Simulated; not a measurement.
# Al2Cl: one candidate of a structure search, part 2 of 3

Where does this trial cell of Al2Cl go when cell and atoms are let free?

DFT PBE, scalar-relativistic, plane waves, PAW. Earlier steps stand in the parts before.

### Step 3. A loose first relaxation

Contents of input.yaml:

```yaml
crystal:
  lattice:
    - [5.05535896, 0.0, 0.0]
    - [0.0, 5.05535896, 0.0]
    - [0.0, 0.0, 5.05535896]
  atoms:
    - { symbol: Al, position: [0.25, 0.25, 0.75] }
    - { symbol: Al, position: [0.75, 0.25, 0.25] }
    - { symbol: Al, position: [0.25, 0.75, 0.25] }
    - { symbol: Al, position: [0.75, 0.75, 0.75] }
    - { symbol: Cl, position: [0.0, 0.0, 0.0] }
    - { symbol: Cl, position: [0.5, 0.5, 0.5] }
basis:
  ecutwfc: 420
kpoints:
  mp_grid: { grid: [4, 4, 4] }
hamiltonian:
  xc: pbe
scf:
  occupations: { method: gaussian, width: 0.1 }
  lower_state_search: "off"
output:
  forces: true
  stress: true
  eigenvalues: true
relax:
  adjacent_minimum: "off"
  f_tol: 0.04
  max_steps: 70
  cell: { stress_tol: 0.4 }
```

Run with:

```bash
$ dft run input.yaml --threads 1 --pin off --max-ram 2560MiB --backend cpu --events-out ev --progress --plain --runs-dir out
```

Standard output:

```text
Warning: RAYON_NUM_THREADS=1 ignored (pool sized by the plan → 1); use --threads N
Engine: dft, x86_64-unknown-linux-gnu
Pseudopotentials: kind: paw
Pseudopotential: Al, paw, valence charge 3, recommended cutoff 420 eV (normal), Al.paw
Pseudopotential: Cl, paw, valence charge 7, recommended cutoff 420 eV (normal), Cl.paw
Functional definition: PBE
  parameter kappa = 0.804
  parameter beta = 0.06672455060314922
  exchange = pbe_x(kappa = kappa, mu = beta*pi^2/3)
  correlation = pbe_c(beta = beta)
Crystal: 6 atoms, lattice volume = 129.198 Å³
Basis set: ecut = 420 eV, 2517 PW (Γ), exchange–correlation on 72×72×72 points (8 copies of the dense FFT grid, shifted against one another)
Bands: 19, of which v1, the nominal top of the filled ones, is band 13 counted from 1 (12 counted from 0)
Symmetry: 48 space group operations
Space group: Pn-3m (ITA 224), of the structure as read, at distance tolerance 5.1e-5 Å
k-points: 10 of 64
Non-local potential: Al, projectors of the file, l = 0: 2, l = 1: 2, l = 2: 1
Non-local potential: Cl, projectors of the file, l = 0: 2, l = 1: 2, l = 2: 2
PAW form: soft (Blöchl's): semilocal exchange-correlation on the pseudo side does not see the compensation charge
PAW one-centre angular grid: Al, 110 points (default); XC on 64 Gauss nodes
PAW one-centre angular grid: Cl, 110 points (default); XC on 64 Gauss nodes
Initial density: superposition of atomic densities (neutral atoms: chi_scale 0, normalization atom), corrected by the library's trained network
Initial wavefunctions: pseudopotential atomic-orbital guess
Functional: x = pbe(κ = 0.804, μ = 0.2195149727645171), c = pbe(β = 0.06672455060314922)
SCF iter   1: F=—  HF=-4302.920146 eV  |F-HF|=—  |Δ(HF+E_count)|=         —  Δρ=7.51e-3  dr2=8.93e-2  ethr=1.77e-3  ⟨swp⟩=8.8  Hψ=1257  notcnv=0
preconditioner: auto → Resta (q_TF=auto, 2.089 Å⁻¹)  ε∞=4.9  [insulator: Δε(μ)=0.266 eV  Ē_g=7.786 eV  σ=0.100 eV  W_gap=0.66  n_scr=18 (ndim 8)  ℏωp=15.3 eV  f_vac=0.000  D(μ)=5.88/eV (n_scr^D=56)  ε∞_Penn≈4.9]
SCF iter   2: F=—  HF=-4302.907801 eV  |F-HF|=—  |Δ(HF+E_count)|=   1.23e-2  Δρ=4.23e-3  dr2=2.33e-2  ethr=3.43e-4  ⟨swp⟩=2.0  Hψ=367  notcnv=0  defer=1
SCF iter   3: F=—  HF=-4302.907190 eV  |F-HF|=—  |Δ(HF+E_count)|=   6.11e-4  Δρ=8.67e-4  dr2=1.09e-3  ethr=8.95e-5  ⟨swp⟩=2.0  Hψ=286  notcnv=0  defer=1
SCF iter   4: F=—  HF=-4302.907184 eV  |F-HF|=—  |Δ(HF+E_count)|=   5.77e-6  Δρ=8.69e-5  dr2=1.04e-5  ethr=4.17e-6  ⟨swp⟩=2.0  Hψ=300  notcnv=0  defer=1
SCF iter   5: F=—  HF=-4302.907312 eV  |F-HF|=—  |Δ(HF+E_count)|=   1.27e-4  Δρ=7.12e-6  dr2=6.49e-8  ethr=3.85e-10  ⟨swp⟩=8.9  Hψ=1098  notcnv=0
SCF iter   6: F=-4302.907312 eV  HF=-4302.907312 eV  |F-HF|=1.33e-9  |Δ(HF+E_count)|=   3.14e-8  Δρ=9.76e-7  dr2=8.86e-10  ethr=2.50e-10  ⟨swp⟩=2.1  Hψ=681  notcnv=0
SCF 1 converged in 6 iterations: F = -4302.907312 eV  dr2 = 8.86e-10
relax step   1: F+E_penalty+E_count = -4302.90731164 eV  Δ(F+E_penalty+E_count) = +0.000e0 eV  max|allowed force component| = 8.674e-19 eV/Å  Δτ_max = 0.0000 Å  P = +10.383 GPa  Ω = 129.198 Å³  (6 SCF iters, dr2 threshold 1.00e-7 eV, accepted)
Crystal: 6 atoms, lattice volume = 142.351 Å³
Basis set: ecut = 420 eV, 2801 PW (Γ), exchange–correlation on 72×72×72 points (8 copies of the dense FFT grid, shifted against one another)
Initial density: handed on by an earlier stage of this run
Initial wavefunctions: those handed on with the density
iter 1 solved again at ethr=1.62e-4 eV; its pass at ethr=3.10e-3 eV (dr2=4.21e-2 eV) is discarded
SCF iter   1: F=—  HF=-4303.597801 eV  |F-HF|=—  |Δ(HF+E_count)|=         —  Δρ=5.10e-3  dr2=4.52e-2  ethr=1.62e-4  ⟨swp⟩=1.0  Hψ=1266  notcnv=0
preconditioner: auto → Kerker (q_TF=auto, 2.055 Å⁻¹)  [metal: Δε(μ)=0.081 eV  Ē_g=7.328 eV  σ=0.100 eV  W_gap=0.43  n_scr=18 (ndim 8)  ℏωp=14.6 eV  f_vac=0.000  D(μ)=5.20/eV (n_scr^D=32)]
SCF iter   2: F=—  HF=-4303.590668 eV  |F-HF|=—  |Δ(HF+E_count)|=   7.13e-3  Δρ=3.14e-3  dr2=1.94e-2  ethr=1.62e-4  ⟨swp⟩=1.0  Hψ=190  notcnv=0
SCF iter   3: F=—  HF=-4303.586485 eV  |F-HF|=—  |Δ(HF+E_count)|=   4.18e-3  Δρ=4.81e-4  dr2=4.74e-4  ethr=7.46e-5  ⟨swp⟩=2.0  Hψ=285  notcnv=0
SCF iter   4: F=—  HF=-4303.586706 eV  |F-HF|=—  |Δ(HF+E_count)|=   2.21e-4  Δρ=8.30e-5  dr2=1.04e-5  ethr=1.82e-6  ⟨swp⟩=2.2  Hψ=304  notcnv=0
SCF iter   5: F=-4303.586707 eV  HF=-4303.586707 eV  |F-HF|=2.14e-8  |Δ(HF+E_count)|=   1.36e-6  Δρ=1.56e-5  dr2=3.94e-7  ethr=2.31e-9  ⟨swp⟩=5.6  Hψ=1112  notcnv=0
SCF 2 converged in 5 iterations: F = -4303.586707 eV  dr2 = 3.94e-7
relax step   2: F+E_penalty+E_count = -4303.58670718 eV  Δ(F+E_penalty+E_count) = -6.794e-1 eV  max|allowed force component| = 2.082e-17 eV/Å  Δτ_max = 0.0000 Å  P = +6.711 GPa  Ω = 142.351 Å³  energy of the carried Pulay correction = -1.966e-3 eV  (5 SCF iters, dr2 threshold 6.00e-7 eV, accepted)
Crystal: 6 atoms, lattice volume = 163.474 Å³
Basis set: ecut = 420 eV, 3191 PW (Γ), exchange–correlation on 72×72×72 points (8 copies of the dense FFT grid, shifted against one another)
iter 1 solved again at ethr=7.76e-4 eV; its pass at ethr=3.10e-3 eV (dr2=2.02e-1 eV) is discarded
SCF iter   1: F=—  HF=-4304.365514 eV  |F-HF|=—  |Δ(HF+E_count)|=         —  Δρ=8.42e-3  dr2=2.08e-1  ethr=7.76e-4  ⟨swp⟩=1.0  Hψ=1312  notcnv=0
preconditioner: auto → Kerker (q_TF=auto, 2.008 Å⁻¹)  [metal: Δε(μ)=0.030 eV  Ē_g=6.834 eV  σ=0.100 eV  W_gap=0.17  n_scr=26 (ndim 8)  ℏωp=13.6 eV  f_vac=0.000  D(μ)=5.09/eV (n_scr^D=32)]
SCF iter   2: F=—  HF=-4304.330272 eV  |F-HF|=—  |Δ(HF+E_count)|=   3.52e-2  Δρ=5.13e-3  dr2=8.48e-2  ethr=7.76e-4  ⟨swp⟩=1.0  Hψ=190  notcnv=0
SCF iter   3: F=—  HF=-4304.311496 eV  |F-HF|=—  |Δ(HF+E_count)|=   1.88e-2  Δρ=1.00e-3  dr2=2.95e-3  ethr=3.26e-4  ⟨swp⟩=2.2  Hψ=296  notcnv=0
SCF iter   4: F=—  HF=-4304.311594 eV  |F-HF|=—  |Δ(HF+E_count)|=   9.76e-5  Δρ=1.76e-4  dr2=5.19e-5  ethr=1.14e-5  ⟨swp⟩=2.6  Hψ=344  notcnv=0
SCF iter   5: F=—  HF=-4304.311715 eV  |F-HF|=—  |Δ(HF+E_count)|=   1.22e-4  Δρ=3.39e-5  dr2=2.02e-6  ethr=2.00e-7  ⟨swp⟩=2.0  Hψ=294  notcnv=0
SCF iter   6: F=-4304.311716 eV  HF=-4304.311716 eV  |F-HF|=1.78e-9  |Δ(HF+E_count)|=   2.79e-7  Δρ=6.04e-6  dr2=9.99e-8  ethr=2.31e-9  ⟨swp⟩=7.7  Hψ=978  notcnv=0
SCF 3 converged in 6 iterations: F = -4304.311716 eV  dr2 = 9.99e-8
relax step   3: F+E_penalty+E_count = -4304.31171554 eV  Δ(F+E_penalty+E_count) = -7.250e-1 eV  max|allowed force component| = 2.544e-17 eV/Å  Δτ_max = 0.0000 Å  P = +4.624 GPa  Ω = 163.474 Å³  energy of the carried Pulay correction = -4.757e-3 eV  (6 SCF iters, dr2 threshold 6.00e-7 eV, accepted)
Crystal: 6 atoms, lattice volume = 186.590 Å³
Basis set: ecut = 420 eV, 3743 PW (Γ), exchange–correlation on 72×72×72 points (8 copies of the dense FFT grid, shifted against one another)
iter 1 solved again at ethr=5.03e-4 eV; its pass at ethr=3.10e-3 eV (dr2=1.31e-1 eV) is discarded
SCF iter   1: F=—  HF=-4304.870306 eV  |F-HF|=—  |Δ(HF+E_count)|=         —  Δρ=5.46e-3  dr2=1.40e-1  ethr=5.03e-4  ⟨swp⟩=1.0  Hψ=1290  notcnv=0
preconditioner: auto → Kerker (q_TF=auto, 1.964 Å⁻¹)  [metal: Δε(μ)=0.055 eV  Ē_g=6.369 eV  σ=0.100 eV  W_gap=0.30  n_scr=26 (ndim 8)  ℏωp=12.8 eV  f_vac=0.000  D(μ)=8.26/eV (n_scr^D=80)]
SCF iter   2: F=—  HF=-4304.846436 eV  |F-HF|=—  |Δ(HF+E_count)|=   2.39e-2  Δρ=3.50e-3  dr2=6.09e-2  ethr=5.03e-4  ⟨swp⟩=1.0  Hψ=190  notcnv=0
SCF iter   3: F=—  HF=-4304.832788 eV  |F-HF|=—  |Δ(HF+E_count)|=   1.36e-2  Δρ=7.93e-4  dr2=2.47e-3  ethr=2.34e-4  ⟨swp⟩=2.2  Hψ=299  notcnv=0
SCF iter   4: F=—  HF=-4304.833129 eV  |F-HF|=—  |Δ(HF+E_count)|=   3.41e-4  Δρ=1.73e-4  dr2=6.22e-5  ethr=9.51e-6  ⟨swp⟩=3.0  Hψ=336  notcnv=0
SCF iter   5: F=—  HF=-4304.832961 eV  |F-HF|=—  |Δ(HF+E_count)|=   1.69e-4  Δρ=3.14e-5  dr2=3.08e-6  ethr=2.39e-7  ⟨swp⟩=2.0  Hψ=304  notcnv=0
SCF iter   6: F=-4304.832962 eV  HF=-4304.832962 eV  |F-HF|=3.14e-7  |Δ(HF+E_count)|=   1.50e-6  Δρ=8.94e-6  dr2=2.58e-7  ethr=2.31e-9  ⟨swp⟩=6.7  Hψ=913  notcnv=0
SCF 4 converged in 6 iterations: F = -4304.832962 eV  dr2 = 2.58e-7
relax step   4: F+E_penalty+E_count = -4304.83296239 eV  Δ(F+E_penalty+E_count) = -5.212e-1 eV  max|allowed force component| = 2.274e-17 eV/Å  Δτ_max = 0.0000 Å  P = +2.675 GPa  Ω = 186.590 Å³  energy of the carried Pulay correction = -7.391e-3 eV  (6 SCF iters, dr2 threshold 6.00e-7 eV, accepted)
Crystal: 6 atoms, lattice volume = 211.788 Å³
Basis set: ecut = 420 eV, 4139 PW (Γ), exchange–correlation on 72×72×72 points (8 copies of the dense FFT grid, shifted against one another)
iter 1 solved again at ethr=2.78e-4 eV; its pass at ethr=3.10e-3 eV (dr2=7.23e-2 eV) is discarded
SCF iter   1: F=—  HF=-4305.120153 eV  |F-HF|=—  |Δ(HF+E_count)|=         —  Δρ=3.52e-3  dr2=7.84e-2  ethr=2.78e-4  ⟨swp⟩=1.0  Hψ=1268  notcnv=0
preconditioner: auto → Resta (q_TF=auto, 1.923 Å⁻¹)  ε∞=5.0  [insulator: Δε(μ)=0.145 eV  Ē_g=5.953 eV  σ=0.100 eV  W_gap=0.54  n_scr=26 (ndim 8)  ℏωp=12.0 eV  f_vac=0.000  D(μ)=9.04/eV (n_scr^D=80)  ε∞_Penn≈5.0]
SCF iter   2: F=—  HF=-4305.104143 eV  |F-HF|=—  |Δ(HF+E_count)|=   1.60e-2  Δρ=2.08e-3  dr2=2.51e-2  ethr=2.78e-4  ⟨swp⟩=2.0  Hψ=265  notcnv=0
SCF iter   3: F=—  HF=-4305.099968 eV  |F-HF|=—  |Δ(HF+E_count)|=   4.17e-3  Δρ=5.63e-4  dr2=1.88e-3  ethr=9.65e-5  ⟨swp⟩=2.0  Hψ=292  notcnv=0
SCF iter   4: F=—  HF=-4305.100130 eV  |F-HF|=—  |Δ(HF+E_count)|=   1.62e-4  Δρ=1.26e-4  dr2=3.24e-5  ethr=7.22e-6  ⟨swp⟩=2.0  Hψ=270  notcnv=0
SCF iter   5: F=—  HF=-4305.100083 eV  |F-HF|=—  |Δ(HF+E_count)|=   4.73e-5  Δρ=1.60e-5  dr2=6.64e-7  ethr=1.25e-7  ⟨swp⟩=2.0  Hψ=304  notcnv=0
SCF iter   6: F=-4305.100084 eV  HF=-4305.100084 eV  |F-HF|=9.01e-8  |Δ(HF+E_count)|=   1.18e-6  Δρ=3.42e-6  dr2=3.77e-8  ethr=2.31e-9  ⟨swp⟩=6.1  Hψ=917  notcnv=0
SCF 5 converged in 6 iterations: F = -4305.100084 eV  dr2 = 3.77e-8
relax step   5: F+E_penalty+E_count = -4305.10008403 eV  Δ(F+E_penalty+E_count) = -2.671e-1 eV  max|allowed force component| = 1.291e-17 eV/Å  Δτ_max = 0.0000 Å  P = +0.805 GPa  Ω = 211.788 Å³  energy of the carried Pulay correction = -9.866e-3 eV  (6 SCF iters, dr2 threshold 6.00e-7 eV, accepted)
Crystal: 6 atoms, lattice volume = 224.830 Å³
Basis set: ecut = 420 eV, 4385 PW (Γ), exchange–correlation on 72×72×72 points (8 copies of the dense FFT grid, shifted against one another)
iter 1 solved again at ethr=4.79e-5 eV; its pass at ethr=3.10e-3 eV (dr2=1.25e-2 eV) is discarded
SCF iter   1: F=—  HF=-4305.134590 eV  |F-HF|=—  |Δ(HF+E_count)|=         —  Δρ=1.38e-3  dr2=1.36e-2  ethr=4.79e-5  ⟨swp⟩=1.0  Hψ=1283  notcnv=0
preconditioner: auto → Kerker (q_TF=auto, 1.904 Å⁻¹)  [metal: Δε(μ)=0.154 eV  Ē_g=5.727 eV  σ=0.100 eV  W_gap=0.50  n_scr=26 (ndim 8)  ℏωp=11.6 eV  f_vac=0.000  D(μ)=9.02/eV (n_scr^D=80)]
SCF iter   2: F=—  HF=-4305.131939 eV  |F-HF|=—  |Δ(HF+E_count)|=   2.65e-3  Δρ=8.58e-4  dr2=5.69e-3  ethr=4.79e-5  ⟨swp⟩=1.1  Hψ=199  notcnv=0
SCF iter   3: F=—  HF=-4305.130724 eV  |F-HF|=—  |Δ(HF+E_count)|=   1.21e-3  Δρ=2.87e-4  dr2=4.27e-4  ethr=2.19e-5  ⟨swp⟩=2.8  Hψ=312  notcnv=0
SCF iter   4: F=—  HF=-4305.130961 eV  |F-HF|=—  |Δ(HF+E_count)|=   2.37e-4  Δρ=7.33e-5  dr2=2.27e-5  ethr=1.64e-6  ⟨swp⟩=2.0  Hψ=322  notcnv=0
SCF iter   5: F=—  HF=-4305.130977 eV  |F-HF|=—  |Δ(HF+E_count)|=   1.62e-5  Δρ=2.42e-5  dr2=3.11e-6  ethr=8.75e-8  ⟨swp⟩=2.0  Hψ=304  notcnv=0
SCF iter   6: F=-4305.130977 eV  HF=-4305.130977 eV  |F-HF|=1.51e-7  |Δ(HF+E_count)|=   1.58e-7  Δρ=4.35e-6  dr2=7.84e-8  ethr=2.31e-9  ⟨swp⟩=6.1  Hψ=933  notcnv=0
SCF 6 converged in 6 iterations: F = -4305.130977 eV  dr2 = 7.84e-8
relax step   6: F+E_penalty+E_count = -4305.13097712 eV  Δ(F+E_penalty+E_count) = -3.089e-2 eV  max|allowed force component| = 1.388e-17 eV/Å  Δτ_max = 0.0000 Å  P = +0.006 GPa  Ω = 224.830 Å³  energy of the carried Pulay correction = -1.101e-2 eV  (6 SCF iters, dr2 threshold 6.00e-7 eV, accepted)
Basis set: ecut = 420 eV, 4385 PW (Γ), exchange–correlation on 90×90×90 points (8 copies of the dense FFT grid, shifted against one another)
Initial wavefunctions: pseudopotential atomic-orbital guess (no wavefunctions were taken with the density)
iter 1 solved again at ethr=1.20e-6 eV; its pass at ethr=3.10e-3 eV (dr2=3.12e-4 eV) is discarded
SCF iter   1: F=—  HF=-4305.212368 eV  |F-HF|=—  |Δ(HF+E_count)|=         —  Δρ=8.52e-4  dr2=2.86e-4  ethr=1.20e-6  ⟨swp⟩=2.6  Hψ=1499  notcnv=0
preconditioner: auto → Kerker (q_TF=auto, 1.904 Å⁻¹)  [metal: Δε(μ)=0.033 eV  Ē_g=5.673 eV  σ=0.100 eV  W_gap=0.18  n_scr=26 (ndim 8)  ℏωp=11.6 eV  f_vac=0.000  D(μ)=8.97/eV (n_scr^D=80)]
SCF iter   2: F=—  HF=-4305.213542 eV  |F-HF|=—  |Δ(HF+E_count)|=   1.17e-3  Δρ=4.48e-4  dr2=8.14e-5  ethr=1.10e-6  ⟨swp⟩=2.0  Hψ=311  notcnv=0
SCF iter   3: F=—  HF=-4305.213991 eV  |F-HF|=—  |Δ(HF+E_count)|=   4.49e-4  Δρ=1.29e-5  dr2=4.28e-7  ethr=3.13e-7  ⟨swp⟩=2.0  Hψ=324  notcnv=0
SCF iter   4: F=—  HF=-4305.213970 eV  |F-HF|=—  |Δ(HF+E_count)|=   2.09e-5  Δρ=2.16e-6  dr2=1.92e-8  ethr=1.65e-9  ⟨swp⟩=2.0  Hψ=304  notcnv=0
SCF iter   5: F=-4305.213970 eV  HF=-4305.213970 eV  |F-HF|=3.56e-9  |Δ(HF+E_count)|=   1.62e-8  Δρ=8.59e-7  dr2=2.50e-9  ethr=1.48e-11  ⟨swp⟩=7.2  Hψ=926  notcnv=0
SCF 7 converged in 5 iterations: F = -4305.213970 eV  dr2 = 2.50e-9
relax step   7: F+E_penalty+E_count = -4305.21397039 eV  Δ(F+E_penalty+E_count) = -8.299e-2 eV  max|allowed force component| = 1.581e-17 eV/Å  Δτ_max = 0.0000 Å  P = +0.303 GPa  Ω = 224.830 Å³  stress off target by 3.03e-1 GPa  SCF on the basis re-selected at this cell (its energy is not comparable with the rows above)  (5 SCF iters)
basis re-selected at this cell: Δ(F+E_penalty+E_count) = -8.299e-2 eV, ΔP = +0.297 GPa vs the last step (what re-selecting the basis moved, of the pressure what is left beyond the Pulay correction that the steps carried, after the strain that the cell walked since its last selection, with what the two solves' SCF thresholds leave and, on support functions, any second-order correction that the steps lacked; it is no measure of the basis error at this ecutwfc). The dense FFT grid was sized anew with the basis: this SCF ran on 45×45×45 points, the steps before it on 36×36×36, so part of this shift can come from that change (see relax.cell in the input reference). This SCF's stress stands 3.03e-1 GPa from its target on what of the cell is left free (relax.cell.stress_tol is 4.00e-1 GPa) and its largest allowed force component is 1.58e-17 eV/Å (relax.f_tol is 4.00e-2 eV/Å): within both
SCF converged after 5 iterations
Free energy (F): -4305.213970 eV
Harris-Foulkes:  -4305.213970 eV  (|F-HF|=3.56e-9)
Internal energy: -4305.169100 eV  (E = F + TS)
E sigma→0 (E₀):  -4305.191535 eV
Entropy (-TS):   -0.044870 eV (-7.478 meV/atom)
Fermi energy:    1.841378 eV
--- Per-component energies (eV) ---
  E_band       = -106.350298
  E_kinetic    = 390.548211
  E_local      = -860.787163  (includes V_loc(G=0)·N_el)
  E_nonlocal   = 104.633985
  E_hartree    = 303.870133
  E_xc         = -359.844259
  E_vxc        = -341.576203  (∫ρ·V_xc dr)
  E_paw        = -3186.110158  (= ΣΔE_a)
  E_vpaw       = -6.908661  (= ΣTr[D̂ρ^β])
  E_aug_tail   = 0.000175  (compensation charges beyond the density's cutoff)
  E_ewald      = -697.480024
  E_smearing   = -0.044870  (= −TS)
  E_closure    = -0.000000  (closes the sum)
  Σ components = -4305.213970   (vs F -4305.213970, Δ=0.00e0)
--- Forces (eV/Å), atoms counted from 1 ---
  atom   1  Al     0.00000000    -0.00000000     0.00000000
  atom   2  Al    -0.00000000     0.00000000     0.00000000
  atom   3  Al    -0.00000000    -0.00000000     0.00000000
  atom   4  Al     0.00000000    -0.00000000     0.00000000
  atom   5  Cl     0.00000000     0.00000000     0.00000000
  atom   6  Cl    -0.00000000    -0.00000000    -0.00000000
  max |Σ_I F_I| component: 3.47e-18 eV/Å
--- Stress (GPa, compression-positive) ---
        0.302887      -0.000000      -0.000000
       -0.000000       0.302887       0.000000
       -0.000000       0.000000       0.302887
  P = ⅓ Tr σ = 0.3029 GPa (3.029 kbar)
--- Band table (eV; the first three rows and the last of 10) ---
  k-point 0: bands = ["-14.8758", "-14.8179", "-4.3284", "-4.3284", "-4.3284", "-3.5836", "-3.5836", "-3.5836", "-2.6438", "0.7437", "0.7437", "0.7437", "1.0872", "1.0872", "3.9134", "3.9134", "3.9134", "4.6040", "5.2348"]
  k-point 1: bands = ["-14.8665", "-14.8255", "-4.3419", "-4.2915", "-4.2915", "-3.9407", "-3.6115", "-3.6115", "-2.0145", "0.1181", "0.6373", "0.6373", "1.3152", "1.7319", "3.0443", "3.7531", "3.7531", "4.4346", "4.6200"]
  k-point 2: bands = ["-14.8452", "-14.8452", "-4.2622", "-4.2622", "-4.2504", "-4.2504", "-3.6438", "-3.6438", "-0.9401", "-0.9401", "0.5404", "0.5404", "1.9887", "1.9887", "2.9906", "2.9906", "3.5779", "3.5779", "5.1841"]
  k-point 9: bands = ["-14.8572", "-14.8259", "-4.4477", "-4.4477", "-4.4477", "-3.7555", "-3.7555", "-3.7555", "-0.5371", "0.0863", "0.0863", "0.0863", "1.6633", "1.6633", "1.6633", "3.8010", "4.7890", "4.7890", "5.2718"]
--- Relaxed structure (6 steps of the walk, 6 accepted, 1 SCFs on fresh bases) ---
  F+E_penalty+E_count = -4305.21397039 eV   max|allowed force component| = 1.581e-17 eV/Å   (the final SCF, on the basis selected at the relaxed cell)
  cell:  # Å, volume = 224.8300 Å³
    - [6.080669955105429, 3.5248530336337214e-33, -1.79753461476142e-33]
    - [1.105403540997257e-33, 6.080669955105428, -6.419766481290786e-34]
    - [-3.3382785702712086e-33, -6.419766481290786e-34, 6.080669955105428]
  atoms:
    - { symbol: Al, position: [0.25, 0.25, 0.75] }
    - { symbol: Al, position: [0.75, 0.25, 0.25] }
    - { symbol: Al, position: [0.25, 0.75, 0.25] }
    - { symbol: Al, position: [0.75, 0.75, 0.75] }
    - { symbol: Cl, position: [4.709926571586641e-34, -1.2679297623111814e-35, -1.492910045345778e-35] }
    - { symbol: Cl, position: [0.5, 0.5, 0.5] }
```

It took 16 s on 1 thread of Intel Xeon at 2.70GHz, shared host; peak memory 0.44 GiB.

Step by step:

```
step  E - E(step 1) (eV/cell)  largest force component (eV/Å)  pressure (GPa)  volume (Å³)
   1                   0.0000                          0.0000           10.38       129.20
   2                  -0.6794                          0.0000            6.71       142.35
   3                  -1.4044                          0.0000            4.62       163.47
   4                  -1.9257                          0.0000            2.67       186.59
   5                  -2.1928                          0.0000            0.80       211.79
   6                  -2.2237                          0.0000            0.01       224.83
   7                  -2.3067                          0.0000            0.30       224.83
```

Step 1 is the start. Step 7 repeats the geometry before it on a plane-wave basis chosen anew for that cell, so its energy need not be comparable with the rows above.

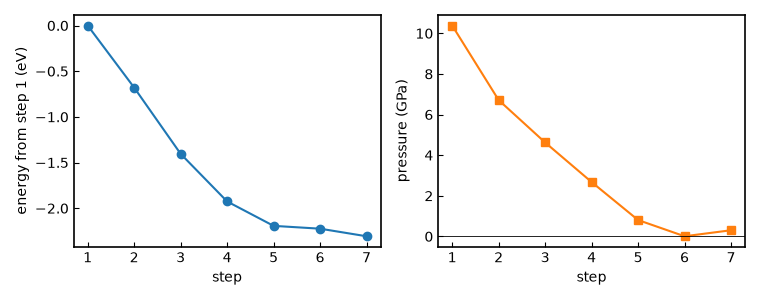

Energy and pressure along the relaxation.

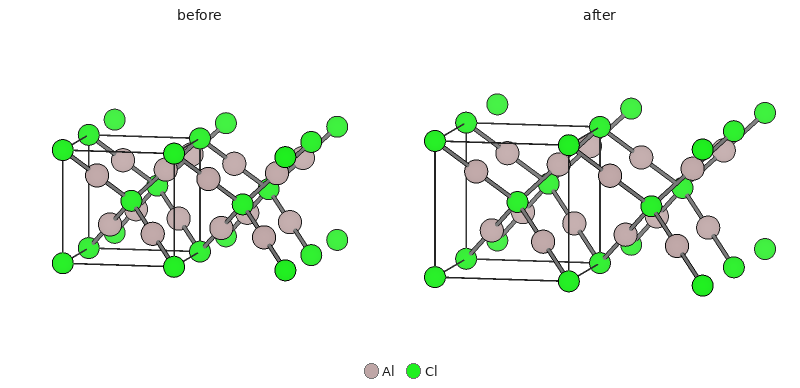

The structure before (left) and after (right) the relaxation, drawn at the same scale.

|  | before | after | change |
| --- | --- | --- | --- |
| a (Å) | 5.055 | 6.081 | +20.3 % |
| b (Å) | 5.055 | 6.081 | +20.3 % |
| c (Å) | 5.055 | 6.081 | +20.3 % |
| volume (Å³/atom) | 21.53 | 37.47 | +74.0 % |
| shortest distance (Å) | 2.189 | 2.633 | +20.3 % |
| space group (0.01 Å) | Pn-3m | Pn-3m | same |

The run keeps the 48 symmetry operations of the start, so it could not have lowered the symmetry.

(Continued in part 3 of 3.)
